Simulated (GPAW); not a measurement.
## Angle-resolved view of monolayer GeS, strain +2 %

Wanted: the bands by layer, the work function or ionisation potential, and valence spectra of monolayer GeS, strain +2 %.

Program: GPAW 26.7.0. Level of theory: DFT, PBEsol, PAW datasets of GPAW, plane waves, scalar-relativistic. Results are calculated unless marked as measured.

**1. Set-up**

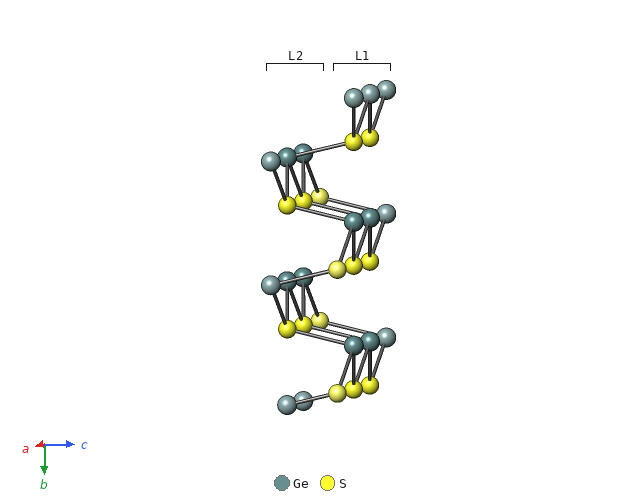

The starting structure, seen from the side, with the c axis across the page (germanium teal, sulfur yellow). 2×2×1 cells are drawn. Some periodic images of atoms are drawn too.

The cell holds 4 atoms: 2 Ge and 2 S. Cell: a = 3.719 Å, b = 4.385 Å, c = 17.681 Å, α = 90.0°, β = 90.0°, γ = 90.0°. It derives from GeS. How the cell was made: sheets cut from a layered crystal; 1 sheet; biaxial strain (%): 2. Regions: L1, 2 atoms (1 S and 1 Ge); L2, 2 atoms (1 Ge and 1 S). Vacuum lies along c.

As a file:

```cif
data_structure
_symmetry_space_group_name_H-M 'P 1'
_symmetry_Int_Tables_number 1
_cell_length_a 3.7189
_cell_length_b 4.3850
_cell_length_c 17.6810
_cell_angle_alpha 90.000
_cell_angle_beta 90.000
_cell_angle_gamma 90.000
_cell_volume 288.33
loop_
_atom_site_label
_atom_site_type_symbol
_atom_site_fract_x
_atom_site_fract_y
_atom_site_fract_z
_atom_site_occupancy
Ge1 Ge 0.75000 0.62770 0.57582 1
S2 S 0.25000 0.99770 0.55898 1
S3 S 0.75000 0.49770 0.44102 1
Ge4 Ge 0.25000 0.12770 0.42418 1
```

**2. Relaxing the atoms**

Levels and vacuum steps follow bond lengths, so the atoms are relaxed first.

Contents of run.py:

```python
import json
import numpy as np
from ase import Atoms
from ase.parallel import paropen
from gpaw import GPAW, PW, FermiDirac, Mixer, MixerDif, setup_paths
from ase.constraints import FixAtoms
from ase.optimize import BFGS

setup_paths.insert(0, '.')
atoms = Atoms(['Ge', 'S', 'S', 'Ge'],
              cell=[[3.71892, 0.0, 0.0], [0.0, 4.38498, 0.0], [0.0, 0.0, 17.68104]],
              scaled_positions=[[0.75, 0.6277, 0.575817], [0.25, 0.9977, 0.558982], [0.75, 0.4977, 0.441018], [0.25, 0.1277, 0.424183]],
              pbc=(True, True, True))
params = dict(mode=PW(420),
              xc='PBEsol',
              kpts={'size': (6, 6, 1), 'gamma': True},
              occupations=FermiDirac(0.02),
              nbands=-8,
              maxiter=200,
              txt='gs.txt',
              mixer=Mixer(0.05, 8, 80))
atoms.calc = calc = GPAW(**params)
opt = BFGS(atoms, trajectory='relax.traj', logfile='relax.log')
done = opt.run(fmax=0.03, steps=45)
atoms.get_potential_energy()
ef = calc.get_fermi_level()
nk, ns = len(calc.get_ibz_k_points()), calc.get_number_of_spins()
out = dict(free=atoms.get_potential_energy(force_consistent=True), ef=ef, nel=calc.get_number_of_electrons(), cell=atoms.cell[:], frac=atoms.get_scaled_positions(wrap=False),
           eig=[[calc.get_eigenvalues(k, s) for k in range(nk)] for s in range(ns)], forces=atoms.get_forces(apply_constraint=False), done=bool(done))
out['v'] = calc.get_electrostatic_potential().mean(axis=(0, 1))
with paropen('out.json', 'w') as f:
    json.dump(out, f, default=lambda a: a.tolist())
```

The run is started by

```bash
$ gpaw-setup -f PBEsol Ge > setup.log
$ gpaw-setup -f PBEsol S > setup.log
$ OMP_NUM_THREADS=1 mpirun -n 2 gpaw python run.py > run.log
```

Numbers of over 12 decimals in the logs are rounded to 6 here.

The log of the run:

```text
__  _  _
 | _ |_)|_||  |
 |__||  | ||/\| - 26.7.0

units:  Angstrom and eV
cores:  2
OpenMP: True

Versions:

Paths:
        _gpaw.cpython-312-x86_64-linux-gnu.so

Git-hashes:

OMP_NUM_THREADS: 1

Environment variables:
  GPAW_CPUPY:          False
  GPAW_DEBUG:          False
  GPAW_MPI_BACKEND:    cgpaw
  GPAW_MPI_OPTIONS:    None
  GPAW_NO_C_EXTENSION: False
  GPAW_NO_GPU_MPI:     False
  GPAW_TRACE:          False
  GPAW_USE_GPUS:       False

Input parameters:
  mode=PW(ecut=420.0),
  kpts=MonkhorstPack(size=(6, 6, 1), gamma=True),
  maxiter=200,
  mixer=Pulay(name='pulay', nmaxold=8, beta=0.05, weight=80, sigma=0.015, g_ss=None),
  nbands=-8,
  occupations=Occupations(name='fermi-dirac', width=0.02, fixmagmom=False),
  xc=XC(name='PBEsol')

Diagonalizing LCAO Hamiltonian
Converting LCAO to pw mode
    .--------.
   /|        |
  / |        |
 *  |        |
 |  |        |
 |  |        |
 |  |        |
 |  |        |
 |  |        |
 |  |        |
 |  | S   Ge |
 |  |        |
 |  |        |
 |  |        |
 |  |    S   |
 |  Ge       |
 |  |        |
 |  |        |
 |  |        |
 |  |        |
 |  |        |
 |  |        |
 |  .--------.
 | /        /
 |/        /
 *--------*

Atoms  # Å, Bohr magnetons
|   | symbol |        x |        y |         z |    initial magnetic moments |
|---|--------|----------|----------|-----------|-----------------------------|
| 0 |     Ge | 2.789190 | 2.752452 | 10.181043 | ( 0.0000,  0.0000,  0.0000) |
| 1 |      S | 0.929730 | 4.374895 |  9.883383 | ( 0.0000,  0.0000,  0.0000) |
| 2 |      S | 2.789190 | 2.182405 |  7.797657 | ( 0.0000,  0.0000,  0.0000) |
| 3 |     Ge | 0.929730 | 0.559962 |  7.499997 | ( 0.0000,  0.0000,  0.0000) |

Unit cell  # Å
| periodic |        x |        y |         z |   lengths |    angles |
|----------|----------|----------|-----------|-----------|-----------|
|      yes | 3.718920 | 0.000000 |  0.000000 |  3.718920 | 90.000000 |
|      yes | 0.000000 | 4.384980 |  0.000000 |  4.384980 | 90.000000 |
|      yes | 0.000000 | 0.000000 | 17.681040 | 17.681040 | 90.000000 |

Number of symmetries: 1
Symmetry operations  # r_c * U_cc + t_c -> r_c
|   | kind |            matrix            |
|---|------|------------------------------|
| 0 |  E   |  1, 0, 0,  0, 1, 0,  0, 0, 1 |

BZ-sampling:
  Number of BZ points: 36
  Number of IBZ points: 20

  Monkhorst-Pack size: [6, 6, 1]
  Monkhorst-Pack shift: [0.083333, 0.083333, 0.0]

K-points  # in reciprocal-cell coordinates
|     |                                coordinates |     weight |
|-----|--------------------------------------------|------------|
|   0 | (  0.00000000,   0.00000000,   0.00000000) | 0.02777778 |
|   1 | (  0.00000000,   0.16666667,   0.00000000) | 0.05555556 |
|   2 | (  0.00000000,   0.33333333,   0.00000000) | 0.05555556 |
|   3 | (  0.00000000,   0.50000000,   0.00000000) | 0.02777778 |
|   4 | (  0.16666667,  -0.33333333,   0.00000000) | 0.05555556 |
|   5 | (  0.16666667,  -0.16666667,   0.00000000) | 0.05555556 |
|   6 | (  0.16666667,   0.00000000,   0.00000000) | 0.05555556 |
|   7 | (  0.16666667,   0.16666667,   0.00000000) | 0.05555556 |
|   8 | (  0.16666667,   0.33333333,   0.00000000) | 0.05555556 |
|   9 | (  0.16666667,   0.50000000,   0.00000000) | 0.05555556 |
| ... |                                            |            |
|  19 | (  0.50000000,   0.50000000,   0.00000000) | 0.02777778 |

Plane wave coefficients: 5672
Cutoff: 420.0 eV

Spin-components: 1 (collinear spins)
Bands:           18
Projectors:      20
Spin-degeneracy: 2
Datatype:        complex128

  Storage: CPU
  Wave functions: 32_561_280 bytes (16_280_640 per core)
  Projectors: 41_606_080 bytes (20_803_040 per core)

Parallelization:
  kpt:    2
  domain: 1
  band:   1

Density:
  Valence electrons: 20.0
  Components: 1
  Grid points: [18 21 84]
  Charge: 0.0  # |e|

Potential:
  Grid points: [18 21 84]

species:
  Ge:
    name:    Germanium
    Z:       32.0
    valence: 4
    core:    28
    charge:  0.0  # [|e|]
    compensation charges:
      type: gauss
      rc: 0.32  # [Å]
      lmax: 2
    cutoffs:
      filter: 1.77  # [Å]
      core: 3.42  # [Å]
    projectors
    | kind |    occ | energy [eV] | rcut [Å] |
    |------|--------|-------------|----------|
    |   4s |  2.000 |     -11.738 |    1.005 |
    |   4p |  2.000 |      -3.898 |    1.005 |
    |    s |        |      15.473 |    1.005 |
    |    p |        |      23.314 |    1.005 |
    |    d |        |       0.000 |    1.005 |

    Using partial waves for Ge as LCAO basis

  S:
    name:    Sulfur
    Z:       16.0
    valence: 6
    core:    10
    charge:  0.0  # [|e|]
    compensation charges:
      type: gauss
      rc: 0.24  # [Å]
      lmax: 2
    cutoffs:
      filter: 1.77  # [Å]
      core: 1.66  # [Å]
    projectors
    | kind |    occ | energy [eV] | rcut [Å] |
    |------|--------|-------------|----------|
    |   3s |  2.000 |     -17.192 |    0.974 |
    |   3p |  4.000 |      -6.978 |    0.979 |
    |    s |        |      10.020 |    0.974 |
    |    p |        |      20.234 |    0.979 |
    |    d |        |       0.000 |    0.900 |

    Using partial waves for S as LCAO basis

Reference energy: -135791.918536  # eV

eigensolver:
  PPCG
  Converge bands: occupied
  niter=2

density mixing:
  Pulay-Mixer
  Linear mixing parameters: 0.05
  Old densities: 8
  Fourier metric: weight=80, sigma=0.015

occupation numbers:
  Fermi-Dirac:
    width: 0.0200  # eV

poisson solver:
  ecut: 3360.0  # eV

xc functional:
  name: PBEsol with 2 nearest neighbor stencil

Initialization done in: 2.402 s

convergence criteria:
- Maximum [total energy] change in last 3 cyles: 0.0005 eV / valence electron
- Maximum integral of absolute [dens]ity change: 0.0001 electrons / valence electron
- Maximum integral of absolute [eigenst]ate change: 4e-08 eV^2 / valence electron
maximum number of iterations: 200

SCF iterations
|iter     |     time |      energy | eigst |  dens |
|---------|----------|-------------|-------|-------|
|iter:   1|          |  -19.770763 | -0.28 |       |
|iter:   2|          |  -19.685449 | -1.77 | -0.97 |
|iter:   3|          |  -19.378338 | -2.01 | -1.02 |
|iter:   4|          |  -19.371313 | -3.24 | -1.30 |
|iter:   5|          |  -19.348857 | -2.87 | -1.35 |
|iter:   6|          |  -19.356316 | -3.18 | -1.98 |
|iter:   7|          |  -19.345903 | -3.28 | -1.91 |
|iter:   8|          |  -19.345958 | -4.84 | -2.54 |
|iter:   9|          |  -19.345869c| -4.73 | -2.51 |
|iter:  10|          |  -19.345662c| -4.82 | -2.73 |
|iter:  11|          |  -19.345665c| -6.24 | -3.29 |
[...]
Energy contributions:
  Kinetic:          21.696013
  Coulomb:         -23.248203
  Zero:              0.081949
  External:          0.000000
  Xc:              -17.915648
  Entropy:          -0.000000
  Spinorbit:         0.000000
  ----------------------------
  Free energy:     -19.385890
  Extrapolated:    -19.385890

dipole moment: (0.000112, 9.109200, 0.000479)  # |e|*Ang

Fermi level: -1.303
Eigenvalues  # (at kpt = [0.000, 0.000, 0.000])
| band index |      eig [eV] | occ [0-2] |
|------------|---------------|-----------|
[...]
|        ... |               |           |
[...]
Gap: 1.780 eV
Transition (v -> c):
  (s=0, k=0, n=9, [0.00, 0.00, 0.00]) -> (s=0, k=12, n=10, [0.33, 0.00, 0.00])
Direct/indirect transitions are different
Direct gap: 1.984 eV
Transition at: (s=0, k=0, n=9, [0.00, 0.00, 0.00])

Forces  # eV/Ang
|        x |        y |        z |
|----------|----------|----------|
[...]
Force computation time: 0.141  # s
    .--------.
   /|        |
  / |        |
 *  |        |
[...]
|  | S      |
 |  |     Ge |
[...]
|  |    S   |
 |  Ge       |
[...]
|  .--------.
 | /        /
 |/        /
 *--------*

Atoms  # Å, Bohr magnetons
|   | symbol |        x |        y |         z |    initial magnetic moments |
|---|--------|----------|----------|-----------|-----------------------------|
| 0 |     Ge | 2.789190 | 2.744514 | 10.085182 | ( 0.0000,  0.0000,  0.0000) |
| 1 |      S | 0.929730 | 4.383919 |  9.913862 | ( 0.0000,  0.0000,  0.0000) |
| 2 |      S | 2.789190 | 2.191423 |  7.767102 | ( 0.0000,  0.0000,  0.0000) |
| 3 |     Ge | 0.929730 | 0.552029 |  7.595777 | ( 0.0000,  0.0000,  0.0000) |

Unit cell  # Å
| periodic |        x |        y |         z |   lengths |    angles |
|----------|----------|----------|-----------|-----------|-----------|
|      yes | 3.718920 | 0.000000 |  0.000000 |  3.718920 | 90.000000 |
|      yes | 0.000000 | 4.384980 |  0.000000 |  4.384980 | 90.000000 |
|      yes | 0.000000 | 0.000000 | 17.681040 | 17.681040 | 90.000000 |

Initialization done in: 0.341 s

convergence criteria:
- Maximum [total energy] change in last 3 cyles: 0.0005 eV / valence electron
- Maximum integral of absolute [dens]ity change: 0.0001 electrons / valence electron
- Maximum integral of absolute [eigenst]ate change: 4e-08 eV^2 / valence electron
maximum number of iterations: 200

SCF iterations
|iter     |     time |      energy | eigst |  dens |
|---------|----------|-------------|-------|-------|
|iter:   1|          |  -19.386546c| -3.50 |       |
[...]
|iter:   4|          |  -19.386298c| -6.58 | -3.31 |
|iter:   5|          |  -19.386288c| -6.38 | -3.34 |
|iter:   6|          |  -19.386287c| -7.06 | -3.70 |
|iter:   7|          |  -19.386286c| -7.67c| -3.91 |
|iter:   8|          |  -19.386286c| -7.50c| -4.10c|

Converged in 8 steps
SCF loop duration: 11.021 s (1.378 s/step)
Energy contributions relative to reference atoms: (reference = -135791.918536)

Energy contributions:
  Kinetic:          21.778000
  Coulomb:         -23.318713
  Zero:              0.081842
  External:          0.000000
  Xc:              -17.927415
  Entropy:          -0.000000
  Spinorbit:         0.000000
  ----------------------------
  Free energy:     -19.386286
  Extrapolated:    -19.386286

dipole moment: (0.000484, 9.123705, 0.002289)  # |e|*Ang

Fermi level: -1.303
Eigenvalues  # (at kpt = [0.000, 0.000, 0.000])
| band index |      eig [eV] | occ [0-2] |
|------------|---------------|-----------|
[...]
|        ... |               |           |
[...]
Gap: 1.793 eV
Transition (v -> c):
  (s=0, k=0, n=9, [0.00, 0.00, 0.00]) -> (s=0, k=12, n=10, [0.33, 0.00, 0.00])
Direct/indirect transitions are different
Direct gap: 1.979 eV
Transition at: (s=0, k=2, n=9, [0.00, 0.33, 0.00])

Forces  # eV/Ang
|        x |        y |        z |
|----------|----------|----------|
| -0.00000 |  0.01831 |  0.00266 |  # Ge   0
|  0.00000 | -0.01853 |  0.02743 |  # S    1
|  0.00000 | -0.01844 | -0.02721 |  # S    2
| -0.00000 |  0.01822 | -0.00244 |  # Ge   3

Force computation time: 0.182  # s
    .--------.
   /|        |
  / |        |
 *  |        |
[...]
|  |        |
 |  |     Ge |
 |  |        |
 | S|        |
 |  |    S   |
 |  Ge       |
 |  |        |
 |  |        |
 |  |        |
 |  |        |
 |  |        |
 |  |        |
 |  .--------.
 | /        /
 |/        /
 *--------*

Atoms  # Å, Bohr magnetons
|   | symbol |        x |        y |         z |    initial magnetic moments |
|---|--------|----------|----------|-----------|-----------------------------|
| 0 |     Ge | 2.789190 | 2.743394 | 10.081181 | ( 0.0000,  0.0000,  0.0000) |
| 1 |      S | 0.929730 | 4.385147 |  9.919202 | ( 0.0000,  0.0000,  0.0000) |
| 2 |      S | 2.789190 | 2.192652 |  7.761762 | ( 0.0000,  0.0000,  0.0000) |
| 3 |     Ge | 0.929730 | 0.550907 |  7.599778 | ( 0.0000,  0.0000,  0.0000) |

Unit cell  # Å
| periodic |        x |        y |         z |   lengths |    angles |
|----------|----------|----------|-----------|-----------|-----------|
|      yes | 3.718920 | 0.000000 |  0.000000 |  3.718920 | 90.000000 |
|      yes | 0.000000 | 4.384980 |  0.000000 |  4.384980 | 90.000000 |
|      yes | 0.000000 | 0.000000 | 17.681040 | 17.681040 | 90.000000 |

Initialization done in: 0.384 s

convergence criteria:
- Maximum [total energy] change in last 3 cyles: 0.0005 eV / valence electron
- Maximum integral of absolute [dens]ity change: 0.0001 electrons / valence electron
- Maximum integral of absolute [eigenst]ate change: 4e-08 eV^2 / valence electron
maximum number of iterations: 200

SCF iterations
|iter     |     time |      energy | eigst |  dens |
|---------|----------|-------------|-------|-------|
|iter:   1|          |  -19.386645c| -3.91 |       |
|iter:   2|          |  -19.386575c| -5.53 | -2.83 |
|iter:   3|          |  -19.386378c| -4.96 | -2.90 |
|iter:   4|          |  -19.386378c| -6.59 | -3.43 |
|iter:   5|          |  -19.386364c| -6.45 | -3.46 |
|iter:   6|          |  -19.386364c| -7.05 | -3.90 |
|iter:   7|          |  -19.386363c| -7.92c| -4.00 |
|iter:   8|          |  -19.386363c| -7.75c| -4.27c|

Converged in 8 steps
SCF loop duration: 11.638 s (1.455 s/step)
Energy contributions relative to reference atoms: (reference = -135791.918536)

Energy contributions:
  Kinetic:          21.694119
  Coulomb:         -23.253183
  Zero:              0.082187
  External:          0.000000
  Xc:              -17.909486
  Entropy:          -0.000000
  Spinorbit:         0.000000
  ----------------------------
  Free energy:     -19.386363
  Extrapolated:    -19.386363

dipole moment: (0.000419, -19.010049, 0.001956)  # |e|*Ang

Fermi level: -1.303
Eigenvalues  # (at kpt = [0.000, 0.000, 0.000])
| band index |      eig [eV] | occ [0-2] |
|------------|---------------|-----------|
[...]
|        ... |               |           |
[...]
|         10 |        -0.129 |     0.000 |
|         11 |         0.594 |     0.000 |
|         12 |         1.311 |     0.000 |
|         13 |         2.202 |     0.000 |
|         14 |         2.448 |     0.000 |
|         15 |         3.186 |     0.000 |
|         16 |         3.344 |     0.000 |
|         17 |         4.048 |     0.000 |

Gap: 1.797 eV
Transition (v -> c):
  (s=0, k=2, n=9, [0.00, 0.33, 0.00]) -> (s=0, k=12, n=10, [0.33, 0.00, 0.00])
Direct/indirect transitions are different
Direct gap: 1.975 eV
Transition at: (s=0, k=2, n=9, [0.00, 0.33, 0.00])

Forces  # eV/Ang
|        x |        y |        z |
|----------|----------|----------|
| -0.00000 |  0.01886 |  0.00449 |  # Ge   0
|  0.00000 | -0.01889 |  0.01778 |  # S    1
|  0.00000 | -0.01881 | -0.01696 |  # S    2
| -0.00000 |  0.01873 | -0.00370 |  # Ge   3

Force computation time: 0.154  # s
```

Wall time 2.5 min (2 MPI ranks of Intel Xeon at 2.80GHz (Skylake/Cascade Lake), shared host); 5 min of CPU time.

The steps of the relaxation:

| step | energy less that of the first step (eV) | largest force (eV/Å) |
| --- | --- | --- |
| 1 | 0.0000 | 0.5022 |
| 2 | -0.0081 | 0.4445 |
| 3 | -0.0317 | 0.1475 |
| 4 | -0.0326 | 0.0880 |
| 5 | -0.0330 | 0.0800 |
| 6 | -0.0369 | 0.1657 |
| 7 | -0.0388 | 0.1070 |
| 8 | -0.0402 | 0.0311 |
| 9 | -0.0406 | 0.0331 |
| 10 | -0.0407 | 0.0259 |

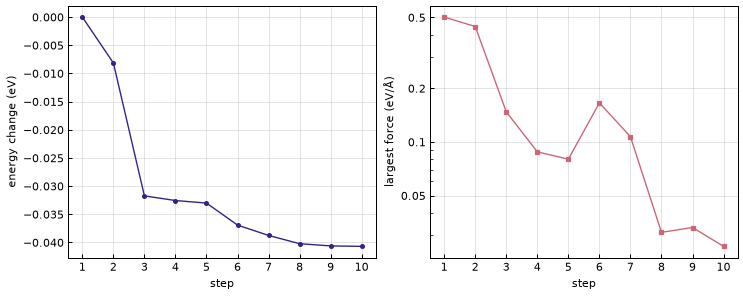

Energy and largest force along the relaxation.

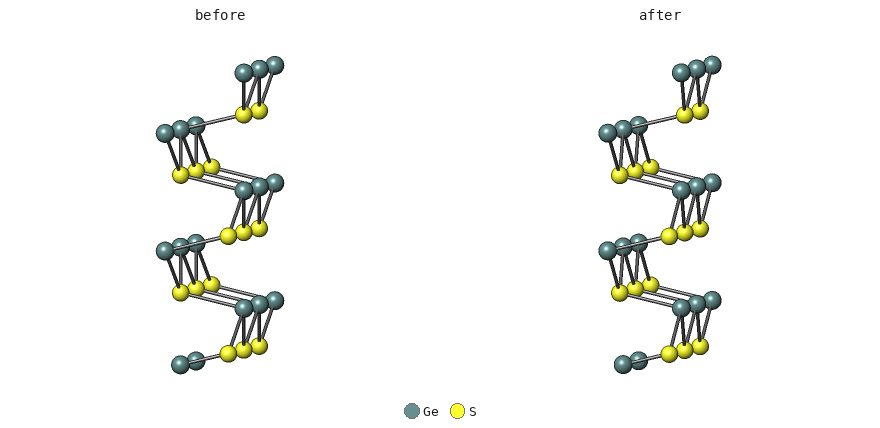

Before and after, at one scale.

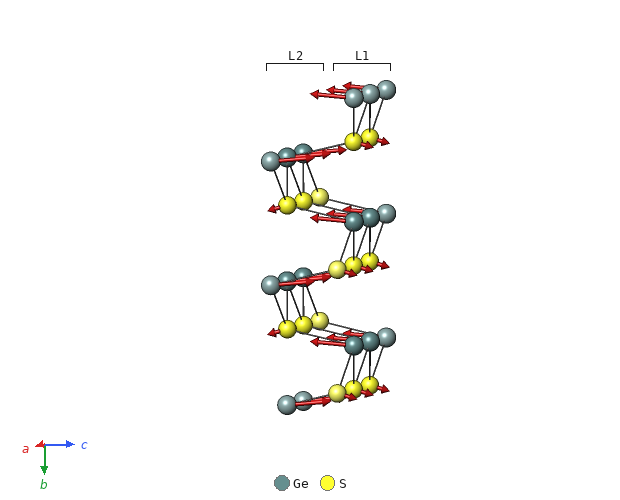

Displacements in the relaxation, exaggerated; the longest in the cell stands for 0.10 Å. 2×2×1 cells are drawn. Some periodic images of atoms are drawn too.

The atoms that moved most (Å):

| atom | dx | dy | dz | length |
| --- | --- | --- | --- | --- |
| Ge1 | 0.000 | -0.009 | -0.100 | 0.100 |
| Ge4 | 0.000 | -0.009 | 0.100 | 0.100 |
| S3 | 0.000 | 0.010 | -0.036 | 0.037 |
| S2 | 0.000 | 0.010 | 0.036 | 0.037 |

Final coordinates:

```xyz
4
Lattice="3.7189 0.0000 0.0000 0.0000 4.3850 0.0000 0.0000 0.0000 17.6810" Properties=species:S:1:pos:R:3
Ge    2.7892    2.7434   10.0812
S     0.9297    4.3851    9.9192
S     2.7892    2.1927    7.7618
Ge    0.9297    0.5509    7.5998
```

Numbers from this step:

```
free energy                                                         : -19.39 eV
Fermi energy                                                        : -1.303 eV
gap on the k-mesh                                                   : 1.797 eV
ionisation potential, upper face                                    : 5.189 eV
upper vacuum level less the lowest empty level (Kohn–Sham affinity) : 3.392 eV
ionisation potential, lower face                                    : 5.189 eV
```

The relaxation ends 10 meV an atom lower, with a reported largest force of 0.026 eV/Å.

[end of part 1 of 2]

[Logs are printed without paths, hosts, clocks, repeated set-up lines and the standing remarks that a program may print on its own settings, such as how far it seeks lower states.]

[Hosts, paths, dates, database ids (printed as entryN), source tags and the programs' standing remarks are cut or masked in the printed files.]

[Maps of the electrostatic potential energy from the unnamed code leave out the sawtooth potential of an applied field or a dipole correction, so their vacuum need not be flat; work functions include it.]
